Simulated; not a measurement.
# Ta: single points about a listed cell

A set of self-consistent runs on Ta under further strains and shifts, swapped elements, distortions that keep the symmetry, other functionals, to map its energy surface near the listed cell.

Computed with an electronic-structure code (DFT PBEsol, scalar-relativistic, plane waves, PAW, unless a step's input says otherwise).

### 1 The starting structure

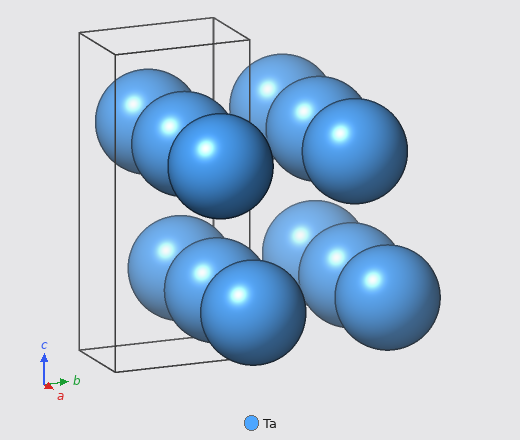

Start, viewed slightly off an axis; tantalum blue. 3×2×1 cells are drawn.

As a file:

```cif
data_structure
_symmetry_space_group_name_H-M 'P6_3/mmc'
_symmetry_Int_Tables_number 194
_cell_length_a 2.9004
_cell_length_b 2.9004
_cell_length_c 5.1663
_cell_angle_alpha 90.000
_cell_angle_beta 90.000
_cell_angle_gamma 120.000
_cell_volume 37.64
loop_
_atom_site_label
_atom_site_type_symbol
_atom_site_symmetry_multiplicity
_atom_site_Wyckoff_symbol
_atom_site_fract_x
_atom_site_fract_y
_atom_site_fract_z
_atom_site_occupancy
Ta1 Ta 2 c 0.66667 0.33333 0.75000 1
```

The structure comes from the Materials Project (structure only).

### 2 Another functional, on a distorted cell: r2SCAN

What differs from the listed cell: strain xx, yy, zz, yz, xz, xy = +0.7, +0.7, -0.8, +0.0, +0.0, +0.0 %.

input.yaml reads:

```yaml
crystal:
  lattice:
    - [2.9205296585, 0.0, 0.0]
    - [-1.4602648293, 2.5292528768, 0.0]
    - [0.0, 0.0, 5.1246854943]
  atoms:
    - { symbol: Ta, position: [0.66666667, 0.33333333, 0.75] }
    - { symbol: Ta, position: [0.33333333, 0.66666667, 0.25] }
basis:
  ecutwfc: 500
kpoints:
  mp_grid: { grid: [18, 18, 8] }
hamiltonian:
  xc: r2scan
scf:
  occupations: { method: gaussian, width: 0.1 }
output:
  forces: true
  stress: true
  eigenvalues: true
  populations: true
```

Started as:

```
$ dft run input.yaml --threads 1 --pin off --max-ram 1331MiB --backend cpu --events-out ev --progress --plain --runs-dir out
```

Output, shortened:

```text
Warning: RAYON_NUM_THREADS=1 ignored (pool sized by the plan → 1); use --threads N
[...]
Pseudopotentials: kind: paw
Pseudopotential: Ta, paw, valence charge 13, recommended cutoff 500 eV (meta_gga), Ta.paw
Functional definition: r2SCAN
[...]
Crystal: 2 atoms, lattice volume = 37.855 Å³
Basis set: ecut = 500 eV, 991 PW (Γ), exchange–correlation on 96×96×160 points (64 copies of the dense FFT grid, shifted against one another)
Bands: 17, of which v1, the nominal top of the filled ones, is band 13 counted from 1 (12 counted from 0)
Symmetry: 24 space group operations
Space group: P63/mmc (ITA 194), of the structure as read, at distance tolerance 3.4e-5 Å
k-points: 185 of 2592
[...]
SCF iter   1: F=—  HF=-19887.990649 eV  |F-HF|=—  |Δ(HF+E_count)|=         —  Δρ=8.24e-3  dr2=1.09e-2  dr2_τ=2.89e-2  ethr=1.77e-3  ⟨swp⟩=5.4  Hψ=15281  notcnv=0
[...]
SCF iter   6: F=-19888.020690 eV  HF=-19888.020690 eV  |F-HF|=4.74e-8  |Δ(HF+E_count)|=   2.61e-7  Δρ=1.92e-5  dr2=6.98e-8  dr2_τ=6.92e-9  ethr=3.85e-10  ⟨swp⟩=6.2  Hψ=14797  notcnv=0
[...]
SCF converged after 6 iterations
Free energy (F): -19888.020690 eV
[...]
E sigma→0 (E₀):  -19888.014560 eV
Entropy (-TS):   -0.012260 eV (-6.130 meV/atom)
Fermi energy:    17.930524 eV
[...]
--- Forces (eV/Å), atoms counted from 1 ---
  atom   1  Ta     0.00000000     0.00000000     0.00000000
  atom   2  Ta    -0.00000000    -0.00000000     0.00000000
[...]
--- Stress (GPa, compression-positive) ---
       -5.291540      -0.000000       0.000000
        0.000000      -5.291540       0.000000
        0.000000       0.000000      -3.061887
  P = ⅓ Tr σ = -4.5483 GPa (-45.483 kbar)
--- Band table (eV; the first three rows and the last of 185) ---
  k-point 0: bands = ["-51.5199", "-51.4520", "-17.8262", "-16.9520", "-16.8901", "-16.8901", "-16.7999", "-16.7999", "9.3616", "12.8586", "17.5075", "17.6712", "18.5931", "18.5931", "19.2081", "19.2081", "21.0267"]
[...]
--- Löwdin populations: 2 sites ---
  site symbol       q [e]
     0     Ta     12.8886
     1     Ta     12.8886
  spilling = 0.008567 (of n_electrons = 26.000000)
```

It took 26 s on 1 thread of an x86-64 CPU, shared host; peak memory 0.51 GiB.

Per atom:

| atom | Löwdin electrons |
| --- | --- |
| Ta1 | 12.89 |
| Ta2 | 12.89 |

The Löwdin counts miss 0.22 of the 26 electrons, which the atomic orbitals do not span, so they are no charges.

### 3 A change within a subgroup

The change: strain xx, yy, zz, yz, xz, xy = -3.7, -3.7, +2.3, +0.0, +0.0, +0.0 %; atoms moved by 0.06 Å root mean square, at most 0.06 Å.

input.yaml reads:

```yaml
crystal:
  lattice:
    - [2.7919851682, 0.0, 0.0]
    - [-1.3959925841, 2.4179300827, 0.0]
    - [0.0, 0.0, 5.2831867806]
  atoms:
    - { symbol: Ta, position: [0.66666667, 0.33333333, 0.7616137859] }
    - { symbol: Ta, position: [0.33333333, 0.66666667, 0.2383862141] }
basis:
  ecutwfc: 420
kpoints:
  mp_grid: { grid: [15, 15, 8] }
hamiltonian:
  xc: pbesol
scf:
  occupations: { method: gaussian, width: 0.1 }
output:
  forces: true
  stress: true
  eigenvalues: true
```

Started as:

```
$ dft run input.yaml --threads 1 --pin off --max-ram 1331MiB --backend cpu --events-out ev --progress --plain --runs-dir out
```

Output, shortened:

```text
Warning: RAYON_NUM_THREADS=1 ignored (pool sized by the plan → 1); use --threads N
[...]
[... 1 set-up line as earlier in the session ...]
Pseudopotential: Ta, paw, valence charge 13, recommended cutoff 420 eV (normal), Ta.paw
Functional definition: PBEsol
[...]
Crystal: 2 atoms, lattice volume = 35.666 Å³
Basis set: ecut = 420 eV, 677 PW (Γ), exchange–correlation on 40×40×72 points (8 copies of the dense FFT grid, shifted against one another)
Bands: 17, of which v1, the nominal top of the filled ones, is band 13 counted from 1 (12 counted from 0)
Symmetry: 12 space group operations
Space group: P-3m1 (ITA 164), of the structure as read, at distance tolerance 3.3e-5 Å
k-points: 192 of 1800
[...]
SCF iter   1: F=—  HF=-19612.263941 eV  |F-HF|=—  |Δ(HF+E_count)|=         —  Δρ=6.40e-3  dr2=1.46e-2  ethr=1.77e-3  ⟨swp⟩=5.3  Hψ=14900  notcnv=0
[...]
SCF iter   7: F=-19612.258936 eV  HF=-19612.258936 eV  |F-HF|=5.64e-10  |Δ(HF+E_count)|=   2.19e-8  Δρ=2.49e-6  dr2=1.23e-9  ethr=3.85e-10  ⟨swp⟩=5.4  Hψ=12121  notcnv=0
[...]
SCF converged after 7 iterations
Free energy (F): -19612.258936 eV
[...]
E sigma→0 (E₀):  -19612.252400 eV
Entropy (-TS):   -0.013071 eV (-6.536 meV/atom)
Fermi energy:    19.089503 eV
[...]
--- Forces (eV/Å), atoms counted from 1 ---
  atom   1  Ta    -0.00000000    -0.00000000    -1.24244395
  atom   2  Ta     0.00000000     0.00000000     1.24244395
[...]
--- Stress (GPa, compression-positive) ---
       10.375293       0.000000      -0.000000
       -0.000000      10.375293      -0.000000
       -0.000000       0.000000      -3.609583
  P = ⅓ Tr σ = 5.7137 GPa (57.137 kbar)
--- Band table (eV; the first three rows and the last of 192) ---
  k-point 0: bands = ["-48.2884", "-48.2265", "-15.3216", "-14.4621", "-14.1171", "-14.1171", "-14.0438", "-14.0438", "10.7624", "13.8405", "17.8077", "18.7989", "19.7662", "19.7662", "20.2412", "20.2412", "22.7792"]
[...]
```

It took 11 s on 1 thread of an x86-64 CPU, shared host; peak memory 0.4 GiB.

### 4 Substitution of an element, cell strained: Ta → Os, first probe

The change: Os takes all sites of Ta, and lengths are scaled by 0.908 as a first guess of the size; strain xx, yy, zz, yz, xz, xy = +2.8, +2.8, -6.2, +0.0, +0.0, +0.0 %.

input.yaml reads:

```yaml
crystal:
  lattice:
    - [2.7087950586, 0.0, 0.0]
    - [-1.3543975293, 2.3458853344, 0.0]
    - [0.0, 0.0, 4.4027310376]
  atoms:
    - { symbol: Os, position: [0.66666667, 0.33333333, 0.75] }
    - { symbol: Os, position: [0.33333333, 0.66666667, 0.25] }
basis:
  ecutwfc: 420
kpoints:
  mp_grid: { grid: [9, 9, 4] }
hamiltonian:
  xc: pbesol
scf:
  occupations: { method: gaussian, width: 0.1 }
output:
  forces: true
  stress: true
  eigenvalues: true
```

Started as:

```
$ dft run input.yaml --threads 1 --pin off --max-ram 1331MiB --backend cpu --events-out ev --progress --plain --runs-dir out
```

Output, shortened:

```text
Warning: RAYON_NUM_THREADS=1 ignored (pool sized by the plan → 1); use --threads N
[...]
[... 1 set-up line as earlier in the session ...]
Pseudopotential: Os, paw, valence charge 16, recommended cutoff 420 eV (normal), Os.paw
[... 1 set-up line as earlier in the session ...]
[...]
Crystal: 2 atoms, lattice volume = 27.977 Å³
Basis set: ecut = 420 eV, 549 PW (Γ), exchange–correlation on 40×40×60 points (8 copies of the dense FFT grid, shifted against one another)
Bands: 20, of which v1, the nominal top of the filled ones, is band 16 counted from 1 (15 counted from 0)
[... 1 set-up line as earlier in the session ...]
Space group: P63/mmc (ITA 194), of the structure as read, at distance tolerance 3.0e-5 Å
k-points: 36 of 324
[...]
SCF iter   1: F=—  HF=-22502.106742 eV  |F-HF|=—  |Δ(HF+E_count)|=         —  Δρ=1.09e-2  dr2=1.70e-2  ethr=1.77e-3  ⟨swp⟩=4.8  Hψ=2791  notcnv=0
[...]
SCF iter   6: F=-22502.104874 eV  HF=-22502.104874 eV  |F-HF|=1.75e-10  |Δ(HF+E_count)|=   2.70e-9  Δρ=1.66e-6  dr2=3.92e-10  ethr=3.76e-11  ⟨swp⟩=2.5  Hψ=2257  notcnv=0
[...]
SCF converged after 6 iterations
Free energy (F): -22502.104874 eV
[...]
E sigma→0 (E₀):  -22502.102615 eV
Entropy (-TS):   -0.004519 eV (-2.259 meV/atom)
Fermi energy:    26.045146 eV
[...]
--- Forces (eV/Å), atoms counted from 1 ---
  atom   1  Os     0.00000000     0.00000000    -0.00000000
  atom   2  Os     0.00000000    -0.00000000     0.00000000
[...]
--- Stress (GPa, compression-positive) ---
        3.309311       0.000000      -0.000000
        0.000000       3.309311      -0.000000
       -0.000000      -0.000000     -15.812114
  P = ⅓ Tr σ = -3.0645 GPa (-30.645 kbar)
--- Band table (eV; the first three rows and the last of 36) ---
  k-point 0: bands = ["-60.7768", "-60.6735", "-20.7367", "-19.7913", "-19.7913", "-19.6381", "-19.6381", "-19.6381", "14.8527", "17.9692", "22.6992", "22.8048", "22.8048", "23.5721", "23.5721", "24.5351", "24.5351", "25.5198", "27.5472", "27.5472"]
[...]
```

It took 2.3 s on 1 thread of an x86-64 CPU, shared host; peak memory 0.3 GiB.

### 5 One element swapped, cell strained: Ta → Os

input.yaml, as its differences from that of step 4:

```diff
@@ -11,3 +11,3 @@
 kpoints:
-  mp_grid: { grid: [9, 9, 4] }
+  mp_grid: { grid: [18, 18, 10] }
 hamiltonian:
@@ -20 +20,2 @@
   eigenvalues: true
+  populations: true
```

Started as:

```
$ dft run input.yaml --threads 1 --pin off --max-ram 1331MiB --backend cpu --events-out ev --progress --plain --runs-dir out
```

Output, shortened:

```text
Warning: RAYON_NUM_THREADS=1 ignored (pool sized by the plan → 1); use --threads N
[...]
[... 3 set-up lines as earlier in the session ...]
[...]
Crystal: 2 atoms, lattice volume = 27.977 Å³
Basis set: ecut = 420 eV, 549 PW (Γ), exchange–correlation on 40×40×60 points (8 copies of the dense FFT grid, shifted against one another)
Bands: 20, of which v1, the nominal top of the filled ones, is band 16 counted from 1 (15 counted from 0)
[... 2 set-up lines as earlier in the session ...]
k-points: 222 of 3240
[...]
SCF iter   1: F=—  HF=-22502.091970 eV  |F-HF|=—  |Δ(HF+E_count)|=         —  Δρ=1.02e-2  dr2=1.34e-2  ethr=1.77e-3  ⟨swp⟩=4.7  Hψ=17282  notcnv=0
[...]
SCF converged after 6 iterations
Free energy (F): -22502.091637 eV
[...]
E sigma→0 (E₀):  -22502.088911 eV
Entropy (-TS):   -0.005452 eV (-2.726 meV/atom)
Fermi energy:    25.825844 eV
[...]
--- Forces (eV/Å), atoms counted from 1 ---
  atom   1  Os     0.00000000     0.00000000    -0.00000000
  atom   2  Os     0.00000000    -0.00000000     0.00000000
[...]
--- Stress (GPa, compression-positive) ---
        2.449391       0.000000      -0.000000
        0.000000       2.449391      -0.000000
       -0.000000      -0.000000     -14.248751
  P = ⅓ Tr σ = -3.1167 GPa (-31.167 kbar)
--- Band table (eV; the first three rows and the last of 222) ---
  k-point 0: bands = ["-60.7559", "-60.6526", "-20.7156", "-19.7744", "-19.7744", "-19.6210", "-19.6210", "-19.6157", "14.8528", "17.9742", "22.7092", "22.8130", "22.8130", "23.5811", "23.5811", "24.5467", "24.5467", "25.5204", "27.5609", "27.5609"]
[...]
--- Löwdin populations: 2 sites ---
  site symbol       q [e]
     0     Os     15.8133
     1     Os     15.8133
  spilling = 0.011668 (of n_electrons = 32.000000)
```

It took 13 s on 1 thread of an x86-64 CPU, shared host; peak memory 0.39 GiB.

Site by site:

```
atom  Löwdin electrons
 Os1             15.81
 Os2             15.81
```

The Löwdin counts miss 0.37 of the 32 electrons, which the atomic orbitals do not span, so they are no charges.

[end of part 1 of 2]
